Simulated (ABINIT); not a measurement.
## Quasiparticle gap of RbCl (Pm-3m) in ABINIT

Wanted: ground state, empty states, screening and self-energy for RbCl (Pm-3m).

Program: ABINIT 10.8.3. Level of theory: LDA and many-body steps on it, plane waves. Results are calculated unless marked as measured.

## 1. The structure

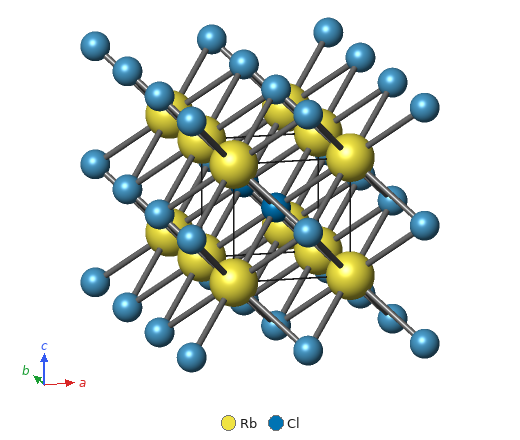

The cell as given, slightly off an axis (rubidium yellow, chlorine blue). 1×2×1 cells are drawn. Some periodic images of atoms are drawn too.

The cell and positions are those that the Materials Project relaxed with its own functionals (PBE, PBE+U or r2SCAN), kept fixed. This is not the form that RbCl usually takes at ambient conditions.

## 2. Ground state

This step: ABINIT 10.8.3; DFT, LDA, plane waves, norm-conserving pseudopotentials.

The ground-state density comes first.

File run.abi:

```
acell 3*1.0 Angstrom
rprim 
  3.935970510000 0.000000000000 0.000000000000
  0.000000000000 3.935970510000 0.000000000000
  0.000000000000 0.000000000000 3.935970510000
ntypat 2
znucl 37 17
natom 2
typat 1 2
xred 
  0.000000000000 0.000000000000 0.000000000000
  0.500000000000 0.500000000000 0.500000000000
pp_dirpath "pseudos"
pseudos "Rb.upf, Cl.upf"
ecut 24
ngkpt 6 6 6
nshiftk 1
shiftk 0 0 0
kptopt 1
chksymbreak 0
nband 13
occopt 1
tolvrs 1e-10
nstep 60
prtwf 0
optforces 0
optstress 0
indata_prefix "in"
outdata_prefix "out"
tmpdata_prefix "tmp"
```

Run with:

```console
$ OMP_NUM_THREADS=1 mpirun -n 4 abinit run.abi > log
```

Numbers of over 12 decimals in the logs are rounded to 6 here.

The program printed:

```text
.Version 10.8.3 of ABINIT. v10.8.2 released Aug 2026.

 Symmetries : space group Pm -3 m (#221); Bravais cP (primitive cubic)
================================================================================
 Values of the parameters that define the memory need of the present run
     intxc =       0    ionmov =       0      iscf =       7    lmnmax =       6
     lnmax =       6     mgfft =      36  mpssoang =       3    mqgrid =    3001
     natom =       2  nloc_mem =       1    nspden =       1   nspinor =       1
    nsppol =       1      nsym =      48    n1xccc =    2501    ntypat =       2
    occopt =       1   xclevel =       1
-    mband =          13        mffmem =           1         mkmem =           5
       mpw =        2332          nfft =       46656          nkpt =          20
================================================================================
  Rough estimation (10% accuracy) of disk space for files :
================================================================================

--------------------------------------------------------------------------------
------------- Echo of variables that govern the present computation ------------
--------------------------------------------------------------------------------
 -outvars: echo values of preprocessed input variables --------
            acell      1.8897261259E+00  1.8897261259E+00  1.8897261259E+00 Bohr

      chksymbreak           0
             ecut      2.40000000E+01 Hartree
-          fftalg         312

              ixc       -1012
              kpt      0.00000000E+00  0.00000000E+00  0.00000000E+00
                       1.66666667E-01  0.00000000E+00  0.00000000E+00
                       3.33333333E-01  0.00000000E+00  0.00000000E+00
                       5.00000000E-01  0.00000000E+00  0.00000000E+00
                       1.66666667E-01  1.66666667E-01  0.00000000E+00
                       3.33333333E-01  1.66666667E-01  0.00000000E+00
                       5.00000000E-01  1.66666667E-01  0.00000000E+00
                       3.33333333E-01  3.33333333E-01  0.00000000E+00
                       5.00000000E-01  3.33333333E-01  0.00000000E+00
   [... 9 further rows ...]
                       5.00000000E-01  5.00000000E-01  3.33333333E-01
                       5.00000000E-01  5.00000000E-01  5.00000000E-01
         kptrlatt        6    0    0      0    6    0      0    0    6
          kptrlen      4.46274378E+01
P           mkmem           5
            natom           2
            nband          13
            ngfft          36      36      36
             nkpt          20
            nstep          60
             nsym          48
           ntypat           2
              occ      2.000000  2.000000  2.000000  2.000000  2.000000  2.000000
                       2.000000  2.000000  0.000000  0.000000  0.000000  0.000000
                       0.000000
        optforces           0
        optstress           0
            prtwf           0
            rprim      3.9359705100E+00  0.0000000000E+00  0.0000000000E+00
[...]
spgroup         221

           tolvrs      1.00000000E-10

             xred      0.0000000000E+00  0.0000000000E+00  0.0000000000E+00
[...]
znucl       37.00000   17.00000

================================================================================

 chkinp: Checking input parameters for consistency.

================================================================================
== DATASET  1 ==================================================================
-   mpi_nproc: 4, omp_nthreads: 1 (-1 if OMP is not activated)

--- !DatasetInfo
iteration_state: {dtset: 1, }
dimensions: {natom: 2, nkpt: 20, mband: 13, nsppol: 1, nspinor: 1, nspden: 1, mpw: 2332, }
cutoff_energies: {ecut:  24.0, pawecutdg:  -1.0, }
electrons: {nelect:   1.60000000E+01, charge:   0.00000000E+00, occopt:   1.00000000E+00, tsmear:   1.00000000E-02, }

 Real(R)+Recip(G) space primitive vectors, cartesian coordinates (Bohr,Bohr^-1):
 R(1)=  7.4379063  0.0000000  0.0000000  G(1)=  0.1344464  0.0000000  0.0000000
 R(2)=  0.0000000  7.4379063  0.0000000  G(2)=  0.0000000  0.1344464  0.0000000
 R(3)=  0.0000000  0.0000000  7.4379063  G(3)=  0.0000000  0.0000000  0.1344464
 Unit cell volume ucvol=  4.1148320E+02 bohr^3
 Angles (23,13,12)=  9.00000000E+01  9.00000000E+01  9.00000000E+01 degrees

 getcut: wavevector=  0.0000  0.0000  0.0000  ngfft=  36  36  36
         ecut(hartree)=     24.000   => boxcut(ratio)=   2.19473

--- Pseudopotential description ------------------------------------------------
- Rb Generated using ONCVPSP code by D. R. Hamann
- 37.00000   9.00000  180309                  znucl, zion, pspdat
12 -1012 2 -1 2226                            pspcod,pspxc,lmax,lloc,mmax
     nproj     2     2     2
  pspatm : epsatm=   34.43095479
         --- l  ekb(1:nproj) -->
[...]
pspatm: atomic psp has been read  and splines computed

- Cl Generated using ONCVPSP code by D. R. Hamann
- 17.00000   7.00000  180309                  znucl, zion, pspdat
12 -1012 2 -1 1016                            pspcod,pspxc,lmax,lloc,mmax
     nproj     2     2     2
  pspatm : epsatm=    8.88507506
         --- l  ekb(1:nproj) -->
[...]
2   -2.920207   -0.831515
 pspatm: atomic psp has been read  and splines computed

   6.93056478E+02                                ecore*ucvol(ha*bohr**3)
--------------------------------------------------------------------------------

_setup2: Arith. and geom. avg. npw (full set) are    2312.403    2312.382

================================================================================

--- !BeginCycle
iteration_state: {dtset: 1, }
solver: {iscf: 7, nstep: 60, nline: 4, wfoptalg: 0, }
tolerances: {tolvrs: 1.00E-10, }

     iter   Etot(hartree)      deltaE(h)  residm     vres2
 ETOT  1  -43.625752825102    -4.363E+01 1.172E-01 8.524E+01
 ETOT  2  -43.648843154460    -2.309E-02 9.698E-03 3.529E+00
 ETOT  3  -43.650099599758    -1.256E-03 1.464E-03 1.112E+00
 ETOT  4  -43.650245950375    -1.464E-04 7.087E-04 5.461E-03
 ETOT  5  -43.650246330031    -3.797E-07 1.046E-03 3.941E-05
 ETOT  6  -43.650246334747    -4.717E-09 1.399E-03 1.626E-06
 ETOT  7  -43.650246334886    -1.383E-10 5.998E-04 4.542E-08
 ETOT  8  -43.650246334891    -4.967E-12 3.655E-04 6.914E-10
 ETOT  9  -43.650246334890     5.969E-13 3.672E-04 5.337E-12

 At SCF step    9       vres2   =  5.34E-12 < tolvrs=  1.00E-10 =>converged.

--- !ResultsGS
iteration_state: {dtset: 1, }
comment   : Summary of ground state results
lattice_vectors:
- [  7.4379063,   0.0000000,   0.0000000, ]
- [  0.0000000,   7.4379063,   0.0000000, ]
- [  0.0000000,   0.0000000,   7.4379063, ]
lattice_lengths: [   7.43791,    7.43791,    7.43791, ]
lattice_angles: [ 90.000,  90.000,  90.000, ] # degrees, (23, 13, 12)
lattice_volume:   4.1148320E+02
convergence: {deltae:  5.969E-13, res2:  5.337E-12, residm:  3.672E-04, diffor:  0.000E+00, }
etotal    :  -4.36502463E+01
entropy   :   0.00000000E+00
fermie    :  -1.69342842E-02
cartesian_stress_tensor: null
pressure_GPa: null
xred      :
- [  0.0000E+00,   0.0000E+00,   0.0000E+00, Rb]
- [  5.0000E-01,   5.0000E-01,   5.0000E-01, Cl]
cartesian_forces: null
force_length_stats: {min: null, max: null, mean: null, }

 Integrated electronic density in atomic spheres:
 ------------------------------------------------
 Atom  Sphere_radius  Integrated_density
    1        2.00000          5.99947195
    2        2.00000          5.03206509
================================================================================

 ----iterations are completed or convergence reached----

 Mean square residual over all n,k,spin=   44.570E-07; max=  36.724E-05
 reduced coordinates (array xred) for    2 atoms
       0.000000000000      0.000000000000      0.000000000000
       0.500000000000      0.500000000000      0.500000000000
 rms dE/dt=  0.0000E+00; max dE/dt=  0.0000E+00; dE/dt below (all hartree)
    1       0.000000000000      0.000000000000      0.000000000000
    2       0.000000000000      0.000000000000      0.000000000000

 cartesian coordinates (angstrom) at end:
    1      0.000000     0.000000     0.000000
    2      1.967985     1.967985     1.967985
 length scales=  1.889726125908  1.889726125908  1.889726125908 bohr
              =  1.000000000000  1.000000000000  1.000000000000 angstroms
 prteigrs : about to open file out_EIG
 Fermi (or HOMO) energy (hartree) =  -0.01693   Average Vxc (hartree)=  -0.32565
 Eigenvalues (hartree) for nkpt=  20  k points:
 kpt#   1, nband= 13, wtk=  0.00463, kpt=  0.0000  0.0000  0.0000 (reduced coord)
  -0.91673   -0.46998   -0.32537   -0.32537   -0.32537   -0.02048   -0.02048   -0.02048
   0.14930    0.20090    0.20090    0.38104    0.38104
 prteigrs : prtvol=0 or 1, do not print more k-points.

--- !EnergyTerms
iteration_state     : {dtset: 1, }
comment             : Components of total free energy in Hartree
kinetic             :  1.28411824148638E+01
hartree             :  6.45003414987534E+00
xc                  : -1.15142136546792E+01
Ewald energy        : -3.15876931880522E+01
psp_core            :  1.68428863202550E+00
local_psp           : -2.25858502844461E+01
non_local_psp       :  1.06200559552295E+00
total_energy        : -4.36502463348900E+01
total_energy_eV     : -1.18778371275091E+03
band_energy         : -4.99785927307089E+00

== END DATASET(S) ==============================================================
================================================================================

 -outvars: echo values of variables after computation  --------
           etotal     -4.3650246335E+01
            nband          13
             nkpt          20
          spgroup         221
 [... the other variables as echoed above ...]

 Calculation completed.
```

The job ended after 18 s (4 MPI ranks of AMD EPYC 7571, shared host; peak memory 0.3 GiB; 69 s of CPU time).

Numbers from this step:

```yaml
total_energy: -1187.7837 eV
gap: 4.523 eV
k_of_the_valence_top: 0.5, 0.5, 0
k_of_the_conduction_bottom: 0, 0, 0
least_direct_gap: 4.620 eV
```

The gap is indirect, with the least direct gap 0.10 eV higher.

## 3. Bands along the symmetry lines

The cheap functional maps the bands first; the places of the edges decide which points the dearer methods must see.

File run.abi:

```
acell 3*1.0 Angstrom
rprim 
  3.935970510000 0.000000000000 0.000000000000
  0.000000000000 3.935970510000 0.000000000000
  0.000000000000 0.000000000000 3.935970510000
ntypat 2
znucl 37 17
natom 2
typat 1 2
xred 
  0.000000000000 0.000000000000 0.000000000000
  0.500000000000 0.500000000000 0.500000000000
pp_dirpath "pseudos"
pseudos "Rb.upf, Cl.upf"
ecut 24
iscf -2
irdden 1
kptopt 0
nkpt 50
kpt 
  0.00000000 0.00000000 0.00000000
  0.00000000 0.06250000 0.00000000
  0.00000000 0.12500000 0.00000000
  0.00000000 0.18750000 0.00000000
  0.00000000 0.25000000 0.00000000
  0.00000000 0.31250000 0.00000000
  0.00000000 0.37500000 0.00000000
  0.00000000 0.43750000 0.00000000
  0.00000000 0.50000000 0.00000000
  0.06250000 0.50000000 0.00000000
  0.12500000 0.50000000 0.00000000
  0.18750000 0.50000000 0.00000000
  0.25000000 0.50000000 0.00000000
  0.31250000 0.50000000 0.00000000
  0.37500000 0.50000000 0.00000000
  0.43750000 0.50000000 0.00000000
  0.50000000 0.50000000 0.00000000
  0.43750000 0.43750000 0.00000000
  0.37500000 0.37500000 0.00000000
  0.31250000 0.31250000 0.00000000
  0.25000000 0.25000000 0.00000000
  0.18750000 0.18750000 0.00000000
  0.12500000 0.12500000 0.00000000
  0.06250000 0.06250000 0.00000000
  0.00000000 0.00000000 0.00000000
  0.06250000 0.06250000 0.06250000
  0.12500000 0.12500000 0.12500000
  0.18750000 0.18750000 0.18750000
  0.25000000 0.25000000 0.25000000
  0.31250000 0.31250000 0.31250000
  0.37500000 0.37500000 0.37500000
  0.43750000 0.43750000 0.43750000
  0.50000000 0.50000000 0.50000000
  0.43750000 0.50000000 0.43750000
  0.37500000 0.50000000 0.37500000
  0.31250000 0.50000000 0.31250000
  0.25000000 0.50000000 0.25000000
  0.18750000 0.50000000 0.18750000
  0.12500000 0.50000000 0.12500000
  0.06250000 0.50000000 0.06250000
  0.00000000 0.50000000 0.00000000
  0.50000000 0.50000000 0.50000000
  0.50000000 0.50000000 0.43750000
  0.50000000 0.50000000 0.37500000
  0.50000000 0.50000000 0.31250000
  0.50000000 0.50000000 0.25000000
  0.50000000 0.50000000 0.18750000
  0.50000000 0.50000000 0.12500000
  0.50000000 0.50000000 0.06250000
  0.50000000 0.50000000 0.00000000
istwfk *1
nband 15
nbdbuf 2
tolwfr 1e-08
nstep 40
prtwf 0
prtvol 0
indata_prefix "in"
outdata_prefix "out"
tmpdata_prefix "tmp"
```

The program printed:

```text
.Version 10.8.3 of ABINIT. v10.8.2 released Aug 2026.

 Symmetries : space group Pm -3 m (#221); Bravais cP (primitive cubic)
[... echo of the input left out ...]
== DATASET  1 ==================================================================
-   mpi_nproc: 4, omp_nthreads: 1 (-1 if OMP is not activated)

--- !DatasetInfo
iteration_state: {dtset: 1, }
dimensions: {natom: 2, nkpt: 50, mband: 15, nsppol: 1, nspinor: 1, nspden: 1, mpw: 2360, }
cutoff_energies: {ecut:  24.0, pawecutdg:  -1.0, }
electrons: {nelect:   1.60000000E+01, charge:   0.00000000E+00, occopt:   1.00000000E+00, tsmear:   1.00000000E-02, }

 Real(R)+Recip(G) space primitive vectors, cartesian coordinates (Bohr,Bohr^-1):
 R(1)=  7.4379063  0.0000000  0.0000000  G(1)=  0.1344464  0.0000000  0.0000000
 R(2)=  0.0000000  7.4379063  0.0000000  G(2)=  0.0000000  0.1344464  0.0000000
 R(3)=  0.0000000  0.0000000  7.4379063  G(3)=  0.0000000  0.0000000  0.1344464
 Unit cell volume ucvol=  4.1148320E+02 bohr^3
 Angles (23,13,12)=  9.00000000E+01  9.00000000E+01  9.00000000E+01 degrees

 getcut: wavevector=  0.0000  0.0000  0.0000  ngfft=  36  36  36
         ecut(hartree)=     24.000   => boxcut(ratio)=   2.19473

--- Pseudopotential description ------------------------------------------------
- Rb Generated using ONCVPSP code by D. R. Hamann
- 37.00000   9.00000  180309                  znucl, zion, pspdat
12 -1012 2 -1 2226                            pspcod,pspxc,lmax,lloc,mmax
     nproj     2     2     2
  pspatm : epsatm=   34.43095479
         --- l  ekb(1:nproj) -->
             0    9.016699   -0.508289
             1    3.217695   -0.387021
             2    1.152608   -1.054299
 pspatm: atomic psp has been read  and splines computed

- Cl Generated using ONCVPSP code by D. R. Hamann
- 17.00000   7.00000  180309                  znucl, zion, pspdat
12 -1012 2 -1 1016                            pspcod,pspxc,lmax,lloc,mmax
     nproj     2     2     2
  pspatm : epsatm=    8.88507506
         --- l  ekb(1:nproj) -->
[...]
pspatm: atomic psp has been read  and splines computed

--------------------------------------------------------------------------------

================================================================================
 prteigrs : about to open file out_EIG
 Non-SCF case, kpt    1 (  0.00000  0.00000  0.00000), residuals and eigenvalues=
  3.44E-09  5.44E-09  3.95E-09  4.96E-09  6.76E-09  2.91E-09  8.15E-09  8.79E-09
  3.43E-09  5.16E-09  9.38E-09  7.12E-09  3.26E-09  8.21E-08  1.48E-07
 -9.1673E-01 -4.6998E-01 -3.2537E-01 -3.2537E-01 -3.2537E-01 -2.0484E-02
 -2.0484E-02 -2.0484E-02  1.4930E-01  2.0090E-01  2.0090E-01  3.8104E-01
[...]
Non-SCF case, kpt    2 (  0.00000  0.06250  0.00000), residuals and eigenvalues=
  9.84E-09  3.99E-09  4.21E-09  5.34E-09  8.85E-09  4.30E-09  2.94E-09  6.48E-09
[...]
7.55E-09  5.11E-09  5.16E-09  5.74E-09  9.93E-09  3.98E-09  2.48E-09  4.26E-09
  7.19E-09  5.72E-09  8.39E-09  5.79E-09  3.99E-09  9.96E-09  4.59E-06
[...]
Non-SCF case, kpt   49 (  0.50000  0.50000  0.06250), residuals and eigenvalues=
[...]
Non-SCF case, kpt   50 (  0.50000  0.50000  0.00000), residuals and eigenvalues=
[...]
-9.1412E-01 -4.6255E-01 -3.4285E-01 -3.4285E-01 -3.2074E-01 -4.8681E-02
 -4.8681E-02 -1.6934E-02  1.9759E-01  2.2701E-01  3.0052E-01  3.0052E-01
[...]
--- !ResultsGS
iteration_state: {dtset: 1, }
comment   : Summary of ground state results
lattice_vectors:
- [  7.4379063,   0.0000000,   0.0000000, ]
- [  0.0000000,   7.4379063,   0.0000000, ]
- [  0.0000000,   0.0000000,   7.4379063, ]
lattice_lengths: [   7.43791,    7.43791,    7.43791, ]
lattice_angles: [ 90.000,  90.000,  90.000, ] # degrees, (23, 13, 12)
lattice_volume:   4.1148320E+02
convergence: {deltae:  0.000E+00, res2:  0.000E+00, residm:  9.989E-09, diffor:  0.000E+00, }
etotal    :  -4.36502463E+01
entropy   :   0.00000000E+00
fermie    :  -1.69342842E-02
cartesian_stress_tensor: null
pressure_GPa: null
xred      :
- [  0.0000E+00,   0.0000E+00,   0.0000E+00, Rb]
- [  5.0000E-01,   5.0000E-01,   5.0000E-01, Cl]
cartesian_forces: null
force_length_stats: {min: null, max: null, mean: null, }

 Integrated electronic density in atomic spheres:
 ------------------------------------------------
 Atom  Sphere_radius  Integrated_density
[...]
================================================================================

 ----iterations are completed or convergence reached----

 Mean square residual over all n,k,spin=   59.655E-10; max=  99.891E-10
 reduced coordinates (array xred) for    2 atoms
       0.000000000000      0.000000000000      0.000000000000
       0.500000000000      0.500000000000      0.500000000000

 cartesian coordinates (angstrom) at end:
    1      0.000000     0.000000     0.000000
    2      1.967985     1.967985     1.967985
 length scales=  1.889726125908  1.889726125908  1.889726125908 bohr
              =  1.000000000000  1.000000000000  1.000000000000 angstroms
 prteigrs : about to open file out_EIG
 Eigenvalues (hartree) for nkpt=  50  k points:
 kpt#   1, nband= 15, wtk=  1.00000, kpt=  0.0000  0.0000  0.0000 (reduced coord)
[...]
kpt#   2, nband= 15, wtk=  1.00000, kpt=  0.0000  0.0625  0.0000 (reduced coord)
[...]
kpt#   3, nband= 15, wtk=  1.00000, kpt=  0.0000  0.1250  0.0000 (reduced coord)
[...]
kpt#  49, nband= 15, wtk=  1.00000, kpt=  0.5000  0.5000  0.0625 (reduced coord)
  -0.91407   -0.46239   -0.34267   -0.34267   -0.32144   -0.04926   -0.04926   -0.01919
   0.20100    0.23108    0.30048    0.30048    0.40083    0.40083    0.45974
 kpt#  50, nband= 15, wtk=  1.00000, kpt=  0.5000  0.5000  0.0000 (reduced coord)
  -0.91412   -0.46255   -0.34285   -0.34285   -0.32074   -0.04868   -0.04868   -0.01693
   0.19759    0.22701    0.30052    0.30052    0.40279    0.40279    0.45721

== END DATASET(S) ==============================================================
================================================================================

 -outvars: echo values of variables after computation  --------
            nband          15
             nkpt          50
          spgroup         221
 [... the other variables as echoed above ...]

 Calculation completed.
```

Wall time 25 s (4 MPI ranks); peak memory 0.29 GiB; 1.7 min of CPU time.

This step gave:

| Property | Result |
| --- | --- |
| gap | 4.523 eV |
| k of the valence top | 0.5, 0.5, 0 |
| k of the conduction bottom | 0, 0, 0 |
| least direct gap | 4.620 eV |

The gap is 4.523 eV, as in the run before at this level.

Electronic bands along the path, in eV, zero at the top of the highest filled band; v1 is the highest filled band, c1 the lowest empty one:

```tsv
point	v4	v3	v2	v1	c1	c2	c3	c4
Γ	-8.39	-0.10	-0.10	-0.10	4.52	5.93	5.93	10.83
X	-8.32	-1.61	-0.21	-0.21	7.29	7.81	7.97	9.49
M	-8.27	-0.86	-0.86	0.00	5.84	6.64	8.64	8.64
Γ	-8.39	-0.10	-0.10	-0.10	4.52	5.93	5.93	10.83
R	-8.73	-1.27	-1.27	-1.27	9.31	9.31	9.31	9.53
X	-8.32	-1.61	-0.21	-0.21	7.29	7.81	7.97	9.49
jump to R	-8.73	-1.27	-1.27	-1.27	9.31	9.31	9.31	9.53
M	-8.27	-0.86	-0.86	0.00	5.84	6.64	8.64	8.64
```

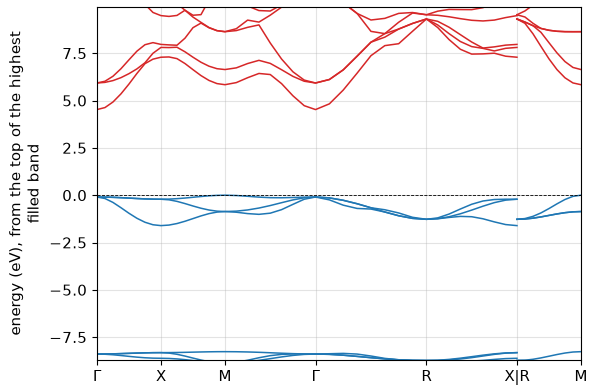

Electronic bands along the path; lines of filled and empty bands in two colours.

[end of part 1 of 2]

[Paths, hosts, dates, memory and timing lines, banners, echoed tables and standing remarks are left out of the program output.]

[Logs are printed without paths, hosts, clocks, repeated set-up lines and the standing remarks that a program may print on its own settings, such as how far it seeks lower states.]

[Runs of the session that timed out or met a known fault of the program may be left out.]

[Hosts, paths, dates, database ids (printed as entryN), source tags and the programs' standing remarks are cut or masked in the printed files.]

[G0W0 gaps are taken among the corrected bands and points alone; a level outside them can change the order at an edge.]

[Where the unnamed code stands beside ABINIT at settings called matched, ABINIT's density can come from a denser mesh and the files from another edition; pairs whose starting gaps differed by over 0.03 eV were left out, so agreement reads better than it is.]
